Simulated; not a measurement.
# Al3Ru2: properties at the relaxed cell, part 4 of 4

Aim: for Al3Ru2, fit an equation of state.

DFT PBE, scalar-relativistic, plane waves, PAW.

### 8 Volume × 0.88

Input file input.yaml:

```yaml
crystal:
  lattice:
    - [-1.4888171255, 1.4888171255, 6.8550843411]
    - [1.4888171255, -1.4888171255, 6.8550843411]
    - [1.4888171255, 1.4888171255, -6.8550843411]
  atoms:
    - { symbol: Al, position: [0.0, 0.0, 0.0] }
    - { symbol: Al, position: [0.8043082453, 0.8043082453, 0.0] }
    - { symbol: Al, position: [0.1956917547, 0.1956917547, 0.0] }
    - { symbol: Ru, position: [0.6058596622, 0.6058596622, 0.0] }
    - { symbol: Ru, position: [0.3941403378, 0.3941403378, 0.0] }
basis:
  ecutwfc: 420
kpoints:
  mp_grid: { grid: [16, 16, 16] }
hamiltonian:
  xc: pbe
scf:
  occupations: { method: gaussian, width: 0.1 }
output:
  forces: true
  stress: true
  eigenvalues: true
relax:
  adjacent_minimum: "off"
  f_tol: 0.01
  max_steps: 30
  cell: { stress_tol: 0.1, fix: [volume] }
```

The run is started by

```console
dft run input.yaml --threads 1 --pin off --max-ram 2560MiB --backend cpu --events-out ev --progress --plain --runs-dir out
```

The log of the run:

```text
Warning: RAYON_NUM_THREADS=1 ignored (pool sized by the plan → 1); use --threads N
basis.fft_grid_basis auto: the FFT boxes are laid along the combinations [[1, 0, 1], [0, 1, 1], [0, 0, 1]] of the cell's own vectors, 2.978, 2.978 and 7.171 Å long. The dense box has 20×20×48 points. Along the cell's own vectors, as sized, it would have 48×48×48, 5.76 times as many. Of the 16 symmetry operations that the crystal satisfies within crystal.symmetry.tolerance (time reversal apart; of a slab, those that keep its plane) the dense box along the cell's own vectors carries 16, and the one as laid loses 12 of those. basis.fft_grid_basis: typed keeps the cell's own vectors: state it where this run's energies or levels are differenced outside the engine with another run's, or held beside a run that keeps those vectors.
Engine: dft, aarch64-unknown-linux-gnu
Pseudopotentials: kind: paw
Pseudopotential: Al, paw, valence charge 3, recommended cutoff 420 eV (normal), Al.paw
Pseudopotential: Ru, paw, valence charge 16, recommended cutoff 420 eV (normal), Ru.paw
Functional definition: PBE
  parameter kappa = 0.804
  parameter beta = 0.06672455060314922
  exchange = pbe_x(kappa = kappa, mu = beta*pi^2/3)
  correlation = pbe_c(beta = beta)
Crystal: 5 atoms, lattice volume = 60.779 Å³
Basis set: ecut = 420 eV, 1131 PW (Γ), FFT grids on a1+a3, a2+a3, a3, exchange–correlation on 40×40×96 points (8 copies of the dense FFT grid, shifted against one another)
Bands: 26, of which v1, the nominal top of the filled ones, is band 21 counted from 1 (20 counted from 0)
Symmetry: 16 space group operations
Space group: I4/mmm (ITA 139), of the structure as read, at distance tolerance 3.9e-5 Å
k-points: 349 of 4096
Non-local potential: Al, projectors of the file, l = 0: 2, l = 1: 2, l = 2: 1
Non-local potential: Ru, projectors of the file, l = 0: 3, l = 1: 2, l = 2: 2, l = 3: 1
PAW form: soft (Blöchl's): semilocal exchange-correlation on the pseudo side does not see the compensation charge
PAW one-centre angular grid: Al, 110 points (default); XC on 64 Gauss nodes
PAW one-centre angular grid: Ru, 590 points (default); XC on 64 Gauss nodes
Initial density: superposition of atomic densities (neutral atoms: chi_scale 0, normalization atom), corrected by the library's trained network
Initial wavefunctions: pseudopotential atomic-orbital guess
Functional: x = pbe(κ = 0.804, μ = 0.2195149727645171), c = pbe(β = 0.06672455060314922)
SCF iter   1: F=—  HF=-13372.599085 eV  |F-HF|=—  |Δ(HF+E_count)|=         —  Δρ=4.57e-3  dr2=4.12e-2  ethr=1.77e-3  ⟨swp⟩=6.6  Hψ=43131  notcnv=0
preconditioner: auto → Kerker (q_TF=auto, 2.555 Å⁻¹)  [metal: Δε(μ)=0.014 eV  Ē_g=7.323 eV  σ=0.100 eV  W_gap=0.08  n_scr=20 (ndim 8)  ℏωp=23.8 eV  f_vac=0.000  D(μ)=1.14/eV (n_scr^D=4)]
SCF iter   2: F=—  HF=-13372.593225 eV  |F-HF|=—  |Δ(HF+E_count)|=   5.86e-3  Δρ=2.64e-3  dr2=1.75e-2  ethr=1.00e-4  ⟨swp⟩=1.0  Hψ=11866  notcnv=0
SCF iter   3: F=—  HF=-13372.590035 eV  |F-HF|=—  |Δ(HF+E_count)|=   3.19e-3  Δρ=5.30e-4  dr2=2.56e-4  ethr=4.28e-5  ⟨swp⟩=2.0  Hψ=12013  notcnv=0
SCF iter   4: F=—  HF=-13372.589962 eV  |F-HF|=—  |Δ(HF+E_count)|=   7.30e-5  Δρ=1.63e-4  dr2=3.60e-5  ethr=6.25e-7  ⟨swp⟩=2.3  Hψ=14163  notcnv=0
SCF iter   5: F=—  HF=-13372.590050 eV  |F-HF|=—  |Δ(HF+E_count)|=   8.78e-5  Δρ=5.37e-5  dr2=2.54e-6  ethr=8.79e-8  ⟨swp⟩=2.3  Hψ=12728  notcnv=0
SCF iter   6: F=-13372.590049 eV  HF=-13372.590050 eV  |F-HF|=3.47e-8  |Δ(HF+E_count)|=   6.75e-7  Δρ=1.53e-5  dr2=7.53e-8  ethr=2.44e-10  ⟨swp⟩=7.2  Hψ=47217  notcnv=0
SCF 1 converged in 6 iterations: F = -13372.590049 eV  dr2 = 7.53e-8
relax step   1: F+E_penalty+E_count = -13372.59004950 eV  Δ(F+E_penalty+E_count) = +0.000e0 eV  max|allowed force component| = 1.452e-1 eV/Å  Δτ_max = 0.0000 Å  P = +30.328 GPa  Ω = 60.779 Å³  fix = [volume]  reactions: volume +30.328 GPa  (6 SCF iters, dr2 threshold 1.00e-7 eV, accepted)
Initial density: handed on by an earlier stage of this run
Initial wavefunctions: those handed on with the density
iter 1 solved again at ethr=6.24e-7 eV; its pass at ethr=3.10e-3 eV (dr2=2.56e-4 eV) is discarded
SCF iter   1: F=—  HF=-13372.590938 eV  |F-HF|=—  |Δ(HF+E_count)|=         —  Δρ=4.26e-4  dr2=2.54e-4  ethr=6.24e-7  ⟨swp⟩=1.5  Hψ=37413  notcnv=0
preconditioner: auto → Kerker (q_TF=auto, 2.555 Å⁻¹)  [metal: Δε(μ)=0.001 eV  Ē_g=7.320 eV  σ=0.100 eV  W_gap=0.00  n_scr=20 (ndim 8)  ℏωp=23.8 eV  f_vac=0.000  D(μ)=1.17/eV (n_scr^D=4)]
SCF iter   2: F=—  HF=-13372.591011 eV  |F-HF|=—  |Δ(HF+E_count)|=   7.29e-5  Δρ=2.35e-4  dr2=8.95e-5  ethr=6.20e-7  ⟨swp⟩=1.0  Hψ=9074  notcnv=0
SCF iter   3: F=—  HF=-13372.590994 eV  |F-HF|=—  |Δ(HF+E_count)|=   1.69e-5  Δρ=4.18e-5  dr2=2.51e-6  ethr=2.18e-7  ⟨swp⟩=2.2  Hψ=11818  notcnv=0
iter 4 did not close the SCF: its close was put off for the readings that it lacked (scf_convergence_deferred on its scf_iter line)
SCF iter   4: F=-13372.590993 eV  HF=-13372.590993 eV  |F-HF|=3.36e-8  |Δ(HF+E_count)|=   7.14e-7  Δρ=8.94e-6  dr2=5.26e-8  ethr=6.13e-9  ⟨swp⟩=2.2  Hψ=13097  notcnv=0
iter 5 did not close the SCF: its close was put off for the readings that it lacked (scf_convergence_deferred on its scf_iter line)
SCF iter   5: F=-13372.590993 eV  HF=-13372.590993 eV  |F-HF|=3.89e-9  |Δ(HF+E_count)|=   3.99e-9  Δρ=2.25e-6  dr2=5.08e-9  ethr=1.28e-10  ⟨swp⟩=1.8  Hψ=11580  notcnv=0
SCF iter   6: F=-13372.590993 eV  HF=-13372.590993 eV  |F-HF|=1.95e-10  |Δ(HF+E_count)|=  9.31e-10  Δρ=6.29e-7  dr2=2.71e-10  ethr=1.24e-11  ⟨swp⟩=1.5  Hψ=26251  notcnv=0
SCF 2 converged in 6 iterations: F = -13372.590993 eV  dr2 = 2.71e-10
relax step   2: F+E_penalty+E_count = -13372.59099318 eV  Δ(F+E_penalty+E_count) = -9.437e-4 eV  max|allowed force component| = 3.072e-2 eV/Å  Δτ_max = 0.0050 Å  P = +30.200 GPa  Ω = 60.779 Å³  energy of the carried Pulay correction = +5.347e-17 eV  fix = [volume]  reactions: volume +30.200 GPa  (6 SCF iters, dr2 threshold 5.00e-7 eV, accepted)
iter 1 solved again at ethr=4.72e-7 eV; its pass at ethr=3.10e-3 eV (dr2=1.94e-4 eV) is discarded
SCF iter   1: F=—  HF=-13372.591020 eV  |F-HF|=—  |Δ(HF+E_count)|=         —  Δρ=2.87e-4  dr2=2.03e-4  ethr=4.72e-7  ⟨swp⟩=2.0  Hψ=43932  notcnv=0
preconditioner: auto → Kerker (q_TF=auto, 2.555 Å⁻¹)  [metal: Δε(μ)=0.003 eV  Ē_g=7.319 eV  σ=0.100 eV  W_gap=0.02  n_scr=20 (ndim 8)  ℏωp=23.8 eV  f_vac=0.000  D(μ)=1.17/eV (n_scr^D=4)]
SCF iter   2: F=—  HF=-13372.591003 eV  |F-HF|=—  |Δ(HF+E_count)|=   1.69e-5  Δρ=1.58e-4  dr2=7.55e-5  ethr=4.72e-7  ⟨swp⟩=1.0  Hψ=9074  notcnv=0
SCF iter   3: F=—  HF=-13372.591088 eV  |F-HF|=—  |Δ(HF+E_count)|=   8.46e-5  Δρ=2.86e-5  dr2=2.82e-6  ethr=1.84e-7  ⟨swp⟩=1.5  Hψ=9737  notcnv=0
SCF iter   4: F=—  HF=-13372.591087 eV  |F-HF|=—  |Δ(HF+E_count)|=   7.74e-7  Δρ=9.77e-6  dr2=1.41e-7  ethr=6.88e-9  ⟨swp⟩=1.8  Hψ=9961  notcnv=0
iter 5 did not close the SCF: its close was put off for the readings that it lacked (scf_convergence_deferred on its scf_iter line)
SCF iter   5: F=-13372.591087 eV  HF=-13372.591087 eV  |F-HF|=4.56e-9  |Δ(HF+E_count)|=   3.53e-8  Δρ=2.98e-6  dr2=6.77e-9  ethr=3.45e-10  ⟨swp⟩=2.0  Hψ=16037  notcnv=0
SCF iter   6: F=-13372.591087 eV  HF=-13372.591087 eV  |F-HF|=1.82e-10  |Δ(HF+E_count)|=   2.20e-9  Δρ=4.72e-7  dr2=2.35e-10  ethr=1.65e-11  ⟨swp⟩=1.9  Hψ=27988  notcnv=0
SCF 3 converged in 6 iterations: F = -13372.591087 eV  dr2 = 2.35e-10
relax step   3: F+E_penalty+E_count = -13372.59108708 eV  Δ(F+E_penalty+E_count) = -9.390e-5 eV  max|allowed force component| = 4.547e-3 eV/Å  Δτ_max = 0.0019 Å  P = +30.162 GPa  Ω = 60.779 Å³  energy of the carried Pulay correction = +2.674e-16 eV  fix = [volume]  reactions: volume +30.162 GPa  (6 SCF iters, dr2 threshold 7.98e-8 eV, accepted)
Initial wavefunctions: pseudopotential atomic-orbital guess (no wavefunctions were taken with the density)
iter 1 solved again at ethr=1.10e-7 eV; its pass at ethr=3.10e-3 eV (dr2=4.52e-5 eV) is discarded
SCF iter   1: F=—  HF=-13372.590986 eV  |F-HF|=—  |Δ(HF+E_count)|=         —  Δρ=5.52e-6  dr2=2.99e-8  ethr=1.10e-7  ⟨swp⟩=3.0  Hψ=65695  notcnv=0
preconditioner: auto → Kerker (q_TF=auto, 2.555 Å⁻¹)  [metal: Δε(μ)=0.004 eV  Ē_g=7.320 eV  σ=0.100 eV  W_gap=0.02  n_scr=20 (ndim 8)  ℏωp=23.8 eV  f_vac=0.000  D(μ)=1.16/eV (n_scr^D=4)]
SCF iter   2: F=—  HF=-13372.591086 eV  |F-HF|=—  |Δ(HF+E_count)|=   9.99e-5  Δρ=2.88e-6  dr2=6.96e-9  ethr=7.30e-11  ⟨swp⟩=2.2  Hψ=16481  notcnv=0
SCF iter   3: F=—  HF=-13372.591086 eV  |F-HF|=—  |Δ(HF+E_count)|=  3.77e-10  Δρ=1.94e-6  dr2=3.21e-9  ethr=1.70e-11  ⟨swp⟩=1.0  Hψ=9074  notcnv=0
SCF iter   4: F=—  HF=-13372.591086 eV  |F-HF|=—  |Δ(HF+E_count)|=  2.80e-10  Δρ=5.81e-7  dr2=3.05e-10  ethr=7.83e-12  ⟨swp⟩=2.0  Hψ=12959  notcnv=0
iter 5 did not close the SCF: its close was put off for the readings that it lacked (scf_convergence_deferred on its scf_iter line)
SCF iter   5: F=-13372.591086 eV  HF=-13372.591086 eV  |F-HF|=5.82e-11  |Δ(HF+E_count)|=  2.55e-11  Δρ=2.57e-7  dr2=7.01e-11  ethr=1.00e-12  ⟨swp⟩=1.0  Hψ=9077  notcnv=0
SCF iter   6: F=-13372.591086 eV  HF=-13372.591086 eV  |F-HF|=7.28e-12  |Δ(HF+E_count)|=  1.09e-11  Δρ=1.02e-7  dr2=1.12e-11  ethr=1.00e-12  ⟨swp⟩=2.3  Hψ=27531  notcnv=0
SCF 4 converged in 6 iterations: F = -13372.591086 eV  dr2 = 1.12e-11
relax step   4: F+E_penalty+E_count = -13372.59108625 eV  Δ(F+E_penalty+E_count) = +8.312e-7 eV  max|allowed force component| = 4.545e-3 eV/Å  Δτ_max = 0.0000 Å  P = +30.162 GPa  Ω = 60.779 Å³  fix = [volume]  reactions: volume +30.162 GPa  stress off target by 4.46e-2 GPa on what of the cell is left free  SCF on the basis re-selected at this cell (its energy is not comparable with the rows above)  (6 SCF iters)
basis re-selected at this cell: Δ(F+E_penalty+E_count) = +8.312e-7 eV, ΔP = -0.000 GPa vs the last step (what re-selecting the basis moved, of the pressure what is left beyond the Pulay correction that the steps carried, after the strain that the cell walked since its last selection, with what the two solves' SCF thresholds leave and, on support functions, any second-order correction that the steps lacked; it is no measure of the basis error at this ecutwfc). This SCF's stress stands 4.46e-2 GPa from its target on what of the cell is left free (relax.cell.stress_tol is 1.00e-1 GPa) and its largest allowed force component is 4.55e-3 eV/Å (relax.f_tol is 1.00e-2 eV/Å): within both
SCF converged after 6 iterations
Free energy (F): -13372.591086 eV
Harris-Foulkes:  -13372.591086 eV  (|F-HF|=7.28e-12)
Internal energy: -13372.585279 eV  (E = F + TS)
E sigma→0 (E₀):  -13372.588182 eV
Entropy (-TS):   -0.005808 eV (-1.162 meV/atom)
Fermi energy:    16.779261 eV
--- Per-component energies (eV) ---
  E_band       = -191.887209
  E_kinetic    = 1126.598239
  E_local      = -3875.261956  (includes V_loc(G=0)·N_el)
  E_nonlocal   = 721.514422
  E_hartree    = 1437.041312
  E_xc         = -511.258555
  E_vxc        = -579.738304  (∫ρ·V_xc dr)
  E_paw        = -8327.509113  (= ΣΔE_a)
  E_vpaw       = -459.081636  (= ΣTr[D̂ρ^β])
  E_aug_tail   = -0.000378  (compensation charges beyond the density's cutoff)
  E_ewald      = -3943.709249
  E_smearing   = -0.005808  (= −TS)
  E_closure    = 0.000000  (closes the sum)
  Σ components = -13372.591086   (vs F -13372.591086, Δ=0.00e0)
--- Forces (eV/Å), atoms counted from 1 ---
  atom   1  Al    -0.00000000     0.00000000    -0.00000000
  atom   2  Al    -0.00000000     0.00000000    -0.00019526
  atom   3  Al     0.00000000     0.00000000     0.00019526
  atom   4  Ru     0.00000000     0.00000000     0.00454514
  atom   5  Ru     0.00000000     0.00000000    -0.00454514
  max |Σ_I F_I| component: 1.04e-17 eV/Å
--- Stress (GPa, compression-positive) ---
       30.139212       0.000000       0.000000
        0.000000      30.139212      -0.000000
        0.000000      -0.000000      30.206174
  P = ⅓ Tr σ = 30.1615 GPa (301.615 kbar)
--- Band table (eV; the first three rows and the last of 349) ---
  k-point 0: bands = ["-55.1555", "-55.1435", "-25.2961", "-25.1586", "-25.1586", "-25.1474", "-25.1459", "-25.1459", "5.7149", "8.9231", "9.1918", "12.6143", "12.7921", "13.1023", "15.0707", "15.1684", "15.1684", "15.7788", "15.7788", "16.5194", "16.6954", "20.7437", "22.0846", "22.5471", "22.5471", "22.7327"]
  k-point 1: bands = ["-55.1542", "-55.1422", "-25.2940", "-25.1671", "-25.1662", "-25.1541", "-25.1534", "-25.1456", "5.8576", "9.0057", "9.3516", "12.6673", "12.8533", "13.1485", "15.0280", "15.0290", "15.2240", "15.6430", "15.7120", "16.3107", "16.5095", "20.9008", "21.4835", "22.1405", "22.2697", "23.0338"]
  k-point 2: bands = ["-55.1505", "-55.1386", "-25.2879", "-25.1908", "-25.1880", "-25.1768", "-25.1749", "-25.1411", "6.2766", "9.2439", "9.8103", "12.8210", "13.0294", "13.2570", "14.6655", "14.9149", "15.3211", "15.3714", "15.5308", "15.7474", "16.0089", "20.6008", "21.0611", "22.0832", "22.2448", "22.4873"]
  k-point 348: bands = ["-55.1554", "-55.1436", "-25.2930", "-25.1587", "-25.1587", "-25.1507", "-25.1458", "-25.1458", "6.2032", "7.1943", "10.9961", "12.3996", "12.6743", "13.2472", "14.6628", "14.9091", "14.9091", "16.1927", "16.1927", "16.5410", "16.6725", "19.6377", "21.3495", "21.3495", "22.1837", "24.6287"]
--- Relaxed structure (3 steps of the walk, 3 accepted, 1 SCFs on fresh bases) ---
  F+E_penalty+E_count = -13372.59108625 eV   max|allowed force component| = 4.545e-3 eV/Å   (the final SCF, on the basis selected at the relaxed cell)
  cell:  # Å, volume = 60.7793 Å³
    - [-1.489224230001282, 1.489224230001282, 6.851336948076871]
    - [1.489224230001282, -1.489224230001282, 6.851336948076871]
    - [1.489224230001282, 1.489224230001282, -6.851336948076871]
  atoms:
    - { symbol: Al, position: [1.8979235589883832e-20, 1.8979235589883826e-20, -1.7938557525467135e-35] }
    - { symbol: Al, position: [0.8038072067713886, 0.8038072067713886, 7.436602230821753e-35] }
    - { symbol: Al, position: [0.19619279322861122, 0.19619279322861122, -1.6480087886796215e-35] }
    - { symbol: Ru, position: [0.6057923601787636, 0.6057923601787636, 5.233972859802851e-35] }
    - { symbol: Ru, position: [0.3942076398212364, 0.3942076398212364, 2.0452894471316202e-35] }
```

Wall time 96 s (1 thread of an Arm CPU, shared host); peak memory 0.65 GiB.

The steps of the relaxation:

```csv
step,energy from step 1 (eV/cell),largest force component (eV/Å),pressure (GPa),volume (Å³)
1,0.0000,0.1452,30.33,60.78
2,-0.0009,0.0307,30.20,60.78
3,-0.0010,0.0045,30.16,60.78
4,-0.0010,0.0045,30.16,60.78
```

Step 1 is the start. Step 4 repeats the geometry before it on a plane-wave basis chosen anew for that cell, so its energy need not be comparable with the rows above.

Lengths and angles in the start's conventional setting:

|  | before | after | change |
| --- | --- | --- | --- |
| a (Å) | 2.978 | 2.978 | 0.0 % |
| b (Å) | 2.978 | 2.978 | 0.0 % |
| c (Å) | 13.710 | 13.703 | -0.1 % |
| volume (Å³/atom) | 12.16 | 12.16 | 0.0 % |
| shortest distance (Å) | 2.439 | 2.443 | +0.2 % |
| space group (0.01 Å) | I4/mmm | I4/mmm | same |

The run keeps the 16 symmetry operations of the start, so it could not have lowered the symmetry.

### 9 Fit of the equation of state

| volume (Å³/atom) | energy above the lowest point (meV/atom) | pressure (GPa) | gap on the mesh (eV) |
| --- | --- | --- | --- |
| 12.156 | 139.0 | 30.16 | 0.00 |
| 12.570 | 73.6 | 20.67 | 0.00 |
| 12.985 | 30.9 | 12.62 | 0.00 |
| 13.399 | 7.3 | 5.79 | 0.00 |
| 13.813 | 0.0 | 0.01 | 0.00 |
| 14.228 | 6.5 | -4.89 | 0.00 |
| 14.642 | 24.7 | -9.01 | 0.00 |
| 15.195 | 63.7 | -13.45 | 0.00 |

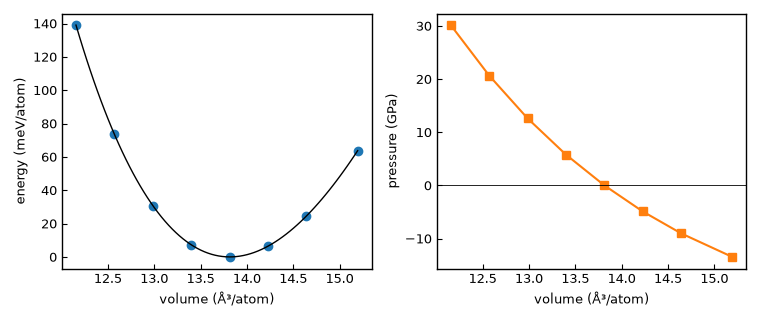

Energy with the third-order Birch-Murnaghan fit and pressure against volume.

### 10 Summary of results

The summary covers parts 1 to 4.

```
                     quantity          value
equilibrium volume of the fit  13.81 Å³/atom
                 bulk modulus        177 GPa
      its pressure derivative            4.5
```

In words: The fit puts the minimum at 13.81 Å³/atom with B = 177 GPa and B' = 4.5.
